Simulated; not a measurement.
## B_N (−1) in a 126-atom cell of Si3N4 (P6_3/m)

How does the lattice of Si3N4 (P6_3/m) respond to B_N at charge −1, and which states lie at the filling edge? The model is a cell of 126 host atoms with 1 N taken out and 1 B put in.

Calculated with an electronic-structure code; plane-wave PAW DFT, PBEsol; relaxation and single points of a defect supercell at fixed charge in a uniform background.

## (1) The starting structure

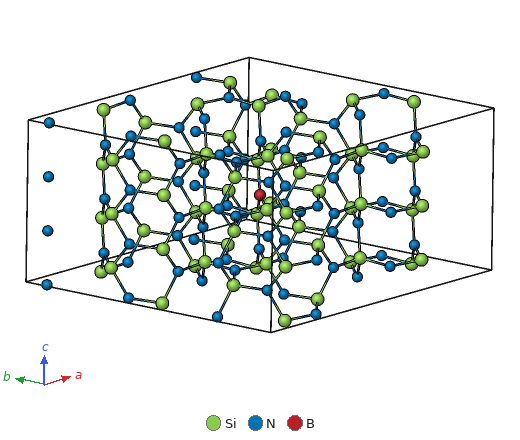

The cell as given, from a free direction (silicon green, nitrogen blue, boron red). Bonds to atoms that aren't drawn are left out. Some periodic images of atoms are drawn too.

The cell holds 126 atoms: 54 Si, 71 N and 1 B. Its edges and angles: a = 13.206 Å, b = 13.206 Å, c = 8.731 Å, α = 90.0°, β = 90.0°, γ = 120.0°. It derives from Si3N4 (space group P6_3/m). Nearest the centre at fractional (0.576, 0.453, 0.583): B83 at 0.00 Å, Si101 at 1.74 Å, Si59 at 1.74 Å, Si56 at 1.74 Å, N62 at 2.78 Å, N123 at 2.82 Å, N81 at 2.82 Å, N116 at 2.82 Å. The cell carries charge −1.

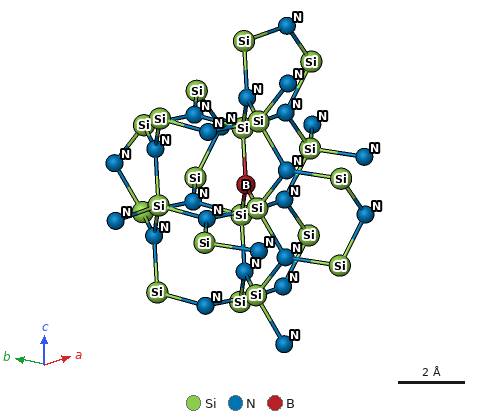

The atoms within 5 Å of the centre.

Screening for the image-charge correction: ε∞ = (4.29, 4.29, 4.37), ε0 = (8.29, 8.29, 8.25), from a response run on this crystal (DFPT, PBEsol) at that run's own cell.

The cell's shortest repeat is 8.7 Å.

The total moment is held at 1 μB.

## (2) Relaxing the atoms, PBEsol

Random displacements of about 0.05 Å break the site symmetry at the start, so that the relaxation can reach a distorted minimum if there is one. Forces are taken at one point at (¼, ¼, ¼). The cell holds 1 electron more than the neutral one, with a uniform background that keeps it neutral on the whole. The electron count is odd, so at least one spin is unpaired; this run locks the moment at 1 μB.

Contents of qm1_M1.relax/input.yaml:

```yaml
crystal:
  lattice:
    - [11.43668588, 6.60297367, 0.0]
    - [-11.43668588, 6.60297367, 0.0]
    - [0.0, 0.0, 8.73076733]
  atoms:
    - { symbol: Si, position: [0.01950046, 0.80655545, 0.25] }
    - { symbol: Si, position: [0.3528338, 0.47322211, 0.25] }
    - { symbol: Si, position: [0.68616713, 0.13988878, 0.25] }
    - { symbol: Si, position: [0.21294502, 0.01950046, 0.08333333] }
    - { symbol: Si, position: [0.54627835, 0.68616713, 0.08333333] }
    - { symbol: Si, position: [0.87961168, 0.3528338, 0.08333333] }
    - { symbol: Si, position: [0.13988878, 0.45372165, 0.08333333] }
    - { symbol: Si, position: [0.47322211, 0.12038832, 0.08333333] }
    - { symbol: Si, position: [0.80655545, 0.78705498, 0.08333333] }
    - { symbol: Si, position: [0.19344455, 0.21294502, 0.25] }
    - { symbol: Si, position: [0.52677789, 0.87961168, 0.25] }
    - { symbol: Si, position: [0.86011122, 0.54627835, 0.25] }
    - { symbol: Si, position: [0.12038832, 0.6471662, 0.25] }
    - { symbol: Si, position: [0.45372165, 0.31383287, 0.25] }
    - { symbol: Si, position: [0.78705498, 0.98049954, 0.25] }
    - { symbol: Si, position: [0.31383287, 0.86011122, 0.08333333] }
    - { symbol: Si, position: [0.6471662, 0.52677789, 0.08333333] }
    - { symbol: Si, position: [0.98049954, 0.19344455, 0.08333333] }
    - { symbol: "N", position: [0.0, 0.66666667, 0.25] }
    - { symbol: "N", position: [0.33333333, 0.33333333, 0.25] }
    - { symbol: "N", position: [0.66666667, 0.0, 0.25] }
    - { symbol: "N", position: [0.0, 0.33333333, 0.08333333] }
    - { symbol: "N", position: [0.33333333, 0.0, 0.08333333] }
    - { symbol: "N", position: [0.66666667, 0.66666667, 0.08333333] }
    - { symbol: "N", position: [0.21345843, 0.45653274, 0.25] }
    - { symbol: "N", position: [0.54679176, 0.12319941, 0.25] }
    - { symbol: "N", position: [0.8801251, 0.78986608, 0.25] }
    - { symbol: "N", position: [0.09025902, 0.8801251, 0.08333333] }
    - { symbol: "N", position: [0.42359235, 0.54679176, 0.08333333] }
    - { symbol: "N", position: [0.75692569, 0.21345843, 0.08333333] }
    - { symbol: "N", position: [0.12319941, 0.57640765, 0.08333333] }
    - { symbol: "N", position: [0.45653274, 0.24307431, 0.08333333] }
    - { symbol: "N", position: [0.78986608, 0.90974098, 0.08333333] }
    - { symbol: "N", position: [0.21013392, 0.09025902, 0.25] }
    - { symbol: "N", position: [0.54346726, 0.75692569, 0.25] }
    - { symbol: "N", position: [0.87680059, 0.42359235, 0.25] }
    - { symbol: "N", position: [0.1198749, 0.21013392, 0.08333333] }
    - { symbol: "N", position: [0.45320824, 0.87680059, 0.08333333] }
    - { symbol: "N", position: [0.78654157, 0.54346726, 0.08333333] }
    - { symbol: "N", position: [0.24307431, 0.78654157, 0.25] }
    - { symbol: "N", position: [0.57640765, 0.45320824, 0.25] }
    - { symbol: "N", position: [0.90974098, 0.1198749, 0.25] }
    - { symbol: Si, position: [0.01950046, 0.80655545, 0.58333333] }
    - { symbol: Si, position: [0.3528338, 0.47322211, 0.58333333] }
    - { symbol: Si, position: [0.68616713, 0.13988878, 0.58333333] }
    - { symbol: Si, position: [0.21294502, 0.01950046, 0.41666667] }
    - { symbol: Si, position: [0.54627835, 0.68616713, 0.41666667] }
    - { symbol: Si, position: [0.87961168, 0.3528338, 0.41666667] }
    - { symbol: Si, position: [0.13988878, 0.45372165, 0.41666667] }
    - { symbol: Si, position: [0.47322211, 0.12038832, 0.41666667] }
    - { symbol: Si, position: [0.80655545, 0.78705498, 0.41666667] }
    - { symbol: Si, position: [0.19344455, 0.21294502, 0.58333333] }
    - { symbol: Si, position: [0.52677789, 0.87961168, 0.58333333] }
    - { symbol: Si, position: [0.86011122, 0.54627835, 0.58333333] }
    - { symbol: Si, position: [0.12038832, 0.6471662, 0.58333333] }
    - { symbol: Si, position: [0.45372165, 0.31383287, 0.58333333] }
    - { symbol: Si, position: [0.78705498, 0.98049954, 0.58333333] }
    - { symbol: Si, position: [0.31383287, 0.86011122, 0.41666667] }
    - { symbol: Si, position: [0.6471662, 0.52677789, 0.41666667] }
    - { symbol: Si, position: [0.98049954, 0.19344455, 0.41666667] }
    - { symbol: "N", position: [0.0, 0.66666667, 0.58333333] }
    - { symbol: "N", position: [0.33333333, 0.33333333, 0.58333333] }
    - { symbol: "N", position: [0.66666667, 0.0, 0.58333333] }
    - { symbol: "N", position: [0.0, 0.33333333, 0.41666667] }
    - { symbol: "N", position: [0.33333333, 0.0, 0.41666667] }
    - { symbol: "N", position: [0.66666667, 0.66666667, 0.41666667] }
    - { symbol: "N", position: [0.21345843, 0.45653274, 0.58333333] }
    - { symbol: "N", position: [0.54679176, 0.12319941, 0.58333333] }
    - { symbol: "N", position: [0.8801251, 0.78986608, 0.58333333] }
    - { symbol: "N", position: [0.09025902, 0.8801251, 0.41666667] }
    - { symbol: "N", position: [0.42359235, 0.54679176, 0.41666667] }
    - { symbol: "N", position: [0.75692569, 0.21345843, 0.41666667] }
    - { symbol: "N", position: [0.12319941, 0.57640765, 0.41666667] }
    - { symbol: "N", position: [0.45653274, 0.24307431, 0.41666667] }
    - { symbol: "N", position: [0.78986608, 0.90974098, 0.41666667] }
    - { symbol: "N", position: [0.21013392, 0.09025902, 0.58333333] }
    - { symbol: "N", position: [0.54346726, 0.75692569, 0.58333333] }
    - { symbol: "N", position: [0.87680059, 0.42359235, 0.58333333] }
    - { symbol: "N", position: [0.1198749, 0.21013392, 0.41666667] }
    - { symbol: "N", position: [0.45320824, 0.87680059, 0.41666667] }
    - { symbol: "N", position: [0.78654157, 0.54346726, 0.41666667] }
    - { symbol: "N", position: [0.24307431, 0.78654157, 0.58333333] }
    - { symbol: B, position: [0.57640765, 0.45320824, 0.58333333] }
    - { symbol: "N", position: [0.90974098, 0.1198749, 0.58333333] }
    - { symbol: Si, position: [0.01950046, 0.80655545, 0.91666667] }
    - { symbol: Si, position: [0.3528338, 0.47322211, 0.91666667] }
    - { symbol: Si, position: [0.68616713, 0.13988878, 0.91666667] }
    - { symbol: Si, position: [0.21294502, 0.01950046, 0.75] }
    - { symbol: Si, position: [0.54627835, 0.68616713, 0.75] }
    - { symbol: Si, position: [0.87961168, 0.3528338, 0.75] }
    - { symbol: Si, position: [0.13988878, 0.45372165, 0.75] }
    - { symbol: Si, position: [0.47322211, 0.12038832, 0.75] }
    - { symbol: Si, position: [0.80655545, 0.78705498, 0.75] }
    - { symbol: Si, position: [0.19344455, 0.21294502, 0.91666667] }
    - { symbol: Si, position: [0.52677789, 0.87961168, 0.91666667] }
    - { symbol: Si, position: [0.86011122, 0.54627835, 0.91666667] }
    - { symbol: Si, position: [0.12038832, 0.6471662, 0.91666667] }
    - { symbol: Si, position: [0.45372165, 0.31383287, 0.91666667] }
    - { symbol: Si, position: [0.78705498, 0.98049954, 0.91666667] }
    - { symbol: Si, position: [0.31383287, 0.86011122, 0.75] }
    - { symbol: Si, position: [0.6471662, 0.52677789, 0.75] }
    - { symbol: Si, position: [0.98049954, 0.19344455, 0.75] }
    - { symbol: "N", position: [0.0, 0.66666667, 0.91666667] }
    - { symbol: "N", position: [0.33333333, 0.33333333, 0.91666667] }
    - { symbol: "N", position: [0.66666667, 0.0, 0.91666667] }
    - { symbol: "N", position: [0.0, 0.33333333, 0.75] }
    - { symbol: "N", position: [0.33333333, 0.0, 0.75] }
    - { symbol: "N", position: [0.66666667, 0.66666667, 0.75] }
    - { symbol: "N", position: [0.21345843, 0.45653274, 0.91666667] }
    - { symbol: "N", position: [0.54679176, 0.12319941, 0.91666667] }
    - { symbol: "N", position: [0.8801251, 0.78986608, 0.91666667] }
    - { symbol: "N", position: [0.09025902, 0.8801251, 0.75] }
    - { symbol: "N", position: [0.42359235, 0.54679176, 0.75] }
    - { symbol: "N", position: [0.75692569, 0.21345843, 0.75] }
    - { symbol: "N", position: [0.12319941, 0.57640765, 0.75] }
    - { symbol: "N", position: [0.45653274, 0.24307431, 0.75] }
    - { symbol: "N", position: [0.78986608, 0.90974098, 0.75] }
    - { symbol: "N", position: [0.21013392, 0.09025902, 0.91666667] }
    - { symbol: "N", position: [0.54346726, 0.75692569, 0.91666667] }
    - { symbol: "N", position: [0.87680059, 0.42359235, 0.91666667] }
    - { symbol: "N", position: [0.1198749, 0.21013392, 0.75] }
    - { symbol: "N", position: [0.45320824, 0.87680059, 0.75] }
    - { symbol: "N", position: [0.78654157, 0.54346726, 0.75] }
    - { symbol: "N", position: [0.24307431, 0.78654157, 0.91666667] }
    - { symbol: "N", position: [0.57640765, 0.45320824, 0.91666667] }
    - { symbol: "N", position: [0.90974098, 0.1198749, 0.91666667] }
  host:
    repeats: [1, 1, 3]
    atoms:
      - { symbol: Si, position: [0.01950046, 0.80655545, 0.75] }
      - { symbol: Si, position: [0.3528338, 0.47322211, 0.75] }
      # ... 40 more atoms of the perfect host
total_charge: -1
basis:
  ecutwfc: 420
  xc_grid: 2
hamiltonian:
  xc: pbesol
  pseudopotentials: { kind: paw, paw: { folder: soft_1 }, xc_functional: pbe }
kpoints:
  mp_grid: { grid: [1, 1, 1], shift: [0.25, 0.25, 0.25] }
magnetization:
  spin_polarized: true
  initial_magnetization: 1
  spin_locking: { lock_magnetization: hard }
scf:
  occupations: { method: fixed }
  max_iter: 80
output:
  forces: true
  charged_corrections:
    epsilon: [4.29, 4.29, 4.37]
    static_epsilon: [8.29, 8.29, 8.25]
    defect_position: [0.576408, 0.453208, 0.583333]
relax:
  f_tol: 0.02
  max_steps: 80
  random_displacement: { amplitude: 0.05, seed: 8597 }
checkpoint:
  write: "../qm1_M1.relax.run"
  compress: false
  write_wavefunctions: true
  write_every: 100000
```

Launch:

```sh
$ dft run input.yaml --threads 4 --pin off --max-ram 15073MiB --backend cpu --events-out ev --progress --plain --runs-dir out
```

Numbers of over 12 decimals in the logs are rounded to 6 here.

Log:

```text
[... repeated set-up lines and file paths are left out, and long positions are rounded to six places ...]
Engine: dft, aarch64-unknown-linux-gnu
Pseudopotentials: kind: paw
Pseudopotential: Si, paw, valence charge 4, recommended cutoff 420 eV (normal), soft_1/Si.paw
Pseudopotential: N, paw, valence charge 5, recommended cutoff 420 eV (normal), soft_1/N.paw
Pseudopotential: B, paw, valence charge 3, recommended cutoff 420 eV (normal), soft_1/B.paw
Functional definition: PBEsol
  exchange = pbesol_x
  correlation = pbesol_c
Crystal: 126 atoms, lattice volume = 1318.628 Å³
Basis set: ecut = 420 eV, 25805 PW (Γ), exchange–correlation on 180×180×120 points (8 copies of the dense FFT grid, shifted against one another)
Bands: 414, of which v1, the nominal top of the filled ones, is band 288 counted from 1 (287 counted from 0)
Symmetry: 1 space group operations
k-points: 1
Non-local potential: Si, projectors of the file, l = 0: 2, l = 1: 2, l = 2: 1
Non-local potential: N, projectors of the file, l = 0: 2, l = 1: 2, l = 2: 1
Non-local potential: B, projectors of the file, l = 0: 2, l = 1: 2, l = 2: 1
PAW form: soft (Blöchl's): semilocal exchange-correlation on the pseudo side does not see the compensation charge
PAW frozen core: Si, regenerated for the run's functional, and the local potential with it (the file was generated under x = pbe(κ = 0.804, μ = 0.219515), c = pbe(β = 0.066725))
PAW frozen core: N, regenerated for the run's functional, and the local potential with it (the file was generated under x = pbe(κ = 0.804, μ = 0.219515), c = pbe(β = 0.066725))
PAW frozen core: B, regenerated for the run's functional, and the local potential with it (the file was generated under x = pbe(κ = 0.804, μ = 0.219515), c = pbe(β = 0.066725))
PAW one-centre angular grid: Si, 110 points (default); XC on 64 Gauss nodes
PAW one-centre angular grid: N, 110 points (default); XC on 64 Gauss nodes
PAW one-centre angular grid: B, 110 points (default); XC on 64 Gauss nodes
Initial density: superposition of atomic densities (chi_scale 0.1, normalization cell, long waves kept (reshape's long-wave potential 0.30 eV rms))
Starting moments: Σ|m| = 1 μB on 126 of 126 sites
Initial wavefunctions: pseudopotential atomic-orbital guess
Functional: x = pbesol(κ = 0.804, μ = 0.123457), c = pbesol(β = 0.046)
SCF iter   1: F=—  HF=-60816.335356 eV  |F-HF|=—  |Δ(HF+E_count)|=         —  Δρ=7.32e-2 (↑7.32e-2 ↓7.26e-2)  dr2=3.20e2  dr2_m=5.45e-2  M=1.000 μB ∫|m|=1.010 μB  β_m=0.30  ethr=3.10e-3  ⟨swp⟩=7.0  Hψ=3289  notcnv=0  defer=248
preconditioner: auto → Resta (q_TF=auto, 2.376 Å⁻¹)  ε∞=3.6  [insulator: Δε(μ)=0.038 eV  Ē_g=15.265 eV  n_scr=282 (ndim 8)  ℏωp=24.5 eV  f_vac=0.009  ε∞_Penn≈3.6]
spin=Collinear: Resta preconditioning applied to the charge; magnetization (m = ρ↑ − ρ↓) channel mixes plain (no charge-response kernel on spin).
SCF iter   2: F=—  HF=-60741.861767 eV  |F-HF|=—  |Δ(HF+E_count)|=    7.45e1  Δρ=3.85e-2 (↑3.85e-2 ↓3.80e-2)  dr2=8.26e1  dr2_m=1.31e-1  M=1.000 μB ∫|m|=1.338 μB  β_m=0.44  ethr=3.10e-3  ⟨swp⟩=4.0  Hψ=1449  notcnv=0  defer=243
SCF iter   3: F=—  HF=-60718.904616 eV  |F-HF|=—  |Δ(HF+E_count)|=    2.30e1  Δρ=1.42e-2 (↑1.42e-2 ↓1.39e-2)  dr2=5.85e0  dr2_m=1.44e-2  M=1.000 μB ∫|m|=1.344 μB  β_m=0.64  ethr=3.10e-3  ⟨swp⟩=3.5  Hψ=1298  notcnv=0  defer=246
SCF iter   4: F=—  HF=-60718.045383 eV  |F-HF|=—  |Δ(HF+E_count)|=   8.59e-1  Δρ=4.30e-3 (↑4.11e-3 ↓4.30e-3)  dr2=1.04e0  dr2_m=2.75e-3  M=1.000 μB ∫|m|=1.123 μB  β_m=0.60  ethr=1.02e-3  ⟨swp⟩=3.5  Hψ=1366  notcnv=0  defer=249
SCF iter   5: F=—  HF=-60717.901797 eV  |F-HF|=—  |Δ(HF+E_count)|=   1.44e-1  Δρ=1.33e-3 (↑1.02e-3 ↓1.33e-3)  dr2=1.23e-1  dr2_m=1.58e-3  M=1.000 μB ∫|m|=1.126 μB  β_m=0.73  ethr=1.80e-4  ⟨swp⟩=2.0  Hψ=1060  notcnv=0  defer=249
[...]
Magnetization: 1.0000 μB (288.0000 up, 287.0000 down)
Absolute magnetization: 1.0680 μB (∫|ρ↑−ρ↓|, with the PAW one-centre terms)
Spin contamination: 0.0025 ħ² per cell (⟨S²⟩ above its minimum at these occupations)
Per-site moments (μB) at R_I (Å): [(9.034963103667033e-5, 0.713787), (0.000565275, 0.713764), (3.014811254925076e-6, 0.715126), [... 123 left out ...]
Free energy (F): -60723.611538 eV
Harris-Foulkes:  -60723.611538 eV  (|F-HF|=3.81e-9)
Internal energy: -60723.611538 eV  (E = F + TS)
E sigma→0 (E₀):  -60723.611538 eV
Fermi energy:    9.755633 (↑ 9.755633, ↓ 8.376860) eV
--- Per-component energies (eV) ---
  E_band       = 498.471386
  E_kinetic    = 11897.834376
  E_local      = -18200.555020  (includes V_loc(G=0)·N_el)
  E_nonlocal   = 3653.763324
  E_hartree    = 6421.597468
  E_xc         = -7362.004414
  E_vxc        = -8113.459316  (∫ρ·V_xc dr)
  E_paw        = -35748.876469  (= ΣΔE_a)
  E_vpaw       = -1582.367316  (= ΣTr[D̂ρ^β])
  E_aug_tail   = 0.063734  (compensation charges beyond the density's cutoff)
  E_ewald      = -21389.148542
  E_core_change = 3.714005  (= ΣΔE_core)
  E_smearing   = -0.000000  (= −TS)
  E_closure    = -0.000000  (closes the sum)
  E_deformation_potential = -16.297979  (in the stress; not in F)
  Σ components = -60723.611538   (vs F -60723.611538, Δ=0.00e0)
--- Forces (eV/Å), atoms counted from 1 ---
  atom   1  Si    -0.00097990     0.00071984     0.00144495
  atom   2  Si     0.00140832    -0.00308451    -0.00246632
  [... 53 atoms left out ...]
  atom  56  Si     0.00600698    -0.01516102     0.00014556
  [... 2 atoms left out ...]
  atom  59  Si     0.00175257     0.00359900     0.00337950
  [... 2 atoms left out ...]
  atom  62  N      0.00456067     0.00751273    -0.00011657
  [... 11 atoms left out ...]
  atom  74  N      0.00225649    -0.00170081    -0.00136229
  [... 6 atoms left out ...]
  atom  81  N      0.00031632    -0.00214654    -0.00276064
  [... 1 atom left out ...]
  atom  83  B     -0.01043654     0.00819479    -0.00292563
  [... 17 atoms left out ...]
  atom 101  Si     0.00235970     0.00296402    -0.00236158
  [... 6 atoms left out ...]
  atom 108  N     -0.00398287    -0.00612314     0.00125276
  [... 7 atoms left out ...]
  atom 116  N      0.00276351    -0.00127223     0.00004917
  [... 6 atoms left out ...]
  atom 123  N     -0.00012601    -0.00194632     0.00154839
  [... 3 atoms left out ...]
  max |Σ_I F_I| component: 1.73e-5 eV/Å
--- Charged-cell corrections in eV (Makov–Payne, q = -1.000 e, ε = [8.290, 8.290, 8.250]) ---
  F (periodic)     = -60723.611538  (uncorrected; the corrections below are reported, never added to it)
  E_corr1          = +0.218289  (monopole, q²α_M/2ε̄L, of the cell on which ε is isotropic)
  F Makov-Payne    = -60723.393249  (F + E_corr1; no measured alignment; for a localised charge, not one spread in a band: unchecked)
  no potential alignment in this run, which stands beside a crystal: run the host's input off dft write-host-input, and read the two finished runs by dft place-levels (neither reads a slab, a wire or a sheet, whose cell leaves a vacuum)
--- Band table (eV) ---
  k-point 0 ↑: bands = ["-9.8872", "-9.7575", "-9.6105", "-9.2499", [... 406 left out ...] "17.1408", "17.1663", "17.1738", "17.1989"]
  k-point 0 ↓: bands = ["-9.8857", "-9.7566", "-9.6059", "-9.2484", [... 406 left out ...] "17.1457", "17.1761", "17.1861", "17.2085"]
--- Relaxed structure (6 steps of the walk, 6 accepted, 0 SCFs on fresh bases) ---
  F+E_penalty+E_count = -60723.61153808 eV   max|allowed force component| = 1.516e-2 eV/Å
  atoms:
    - { symbol: Si, position: [0.021372, 0.807014, 0.249724] }
    - { symbol: Si, position: [0.353652, 0.473170, 0.250131] }
    [... 53 atoms left out ...]
    - { symbol: Si, position: [0.442558, 0.304457, 0.583434] }
    [... 2 atoms left out ...]
    - { symbol: Si, position: [0.650094, 0.529848, 0.410894] }
    [... 2 atoms left out ...]
    - { symbol: N, position: [0.323109, 0.326672, 0.583434] }
    [... 11 atoms left out ...]
    - { symbol: N, position: [0.445625, 0.233382, 0.413057] }
    [... 6 atoms left out ...]
    - { symbol: N, position: [0.792387, 0.549513, 0.413412] }
    [... 1 atom left out ...]
    - { symbol: B, position: [0.569557, 0.452678, 0.583431] }
    [... 17 atoms left out ...]
    - { symbol: Si, position: [0.650104, 0.529839, 0.755944] }
    [... 6 atoms left out ...]
    - { symbol: N, position: [0.670014, 0.671833, 0.758431] }
    [... 7 atoms left out ...]
    - { symbol: N, position: [0.445593, 0.233362, 0.753803] }
    [... 6 atoms left out ...]
    - { symbol: N, position: [0.792393, 0.549506, 0.753441] }
    [... 3 atoms left out ...]
[key lines of the parts left out:]
SCF converged after 6 iterations
```

The job ended after 7 min (4 threads of Arm Neoverse V1, shared host; peak memory 5.5 GiB; 28 min of CPU time).

(Continued in part 2 of 2.)

[Logs are printed without paths, hosts, clocks, repeated set-up lines and the standing remarks that a program may print on its own settings, such as how far it seeks lower states.]

[Hosts, paths, dates, database ids (printed as entryN), source tags and the programs' standing remarks are cut or masked in the printed files.]

[A defect's name tells the site on which it was built; relaxed atoms can leave that site.]

[For some hosts the program warned that the k-mesh of the response run may be too coarse for force constants and the static dielectric constant; such warnings are not shown here.]
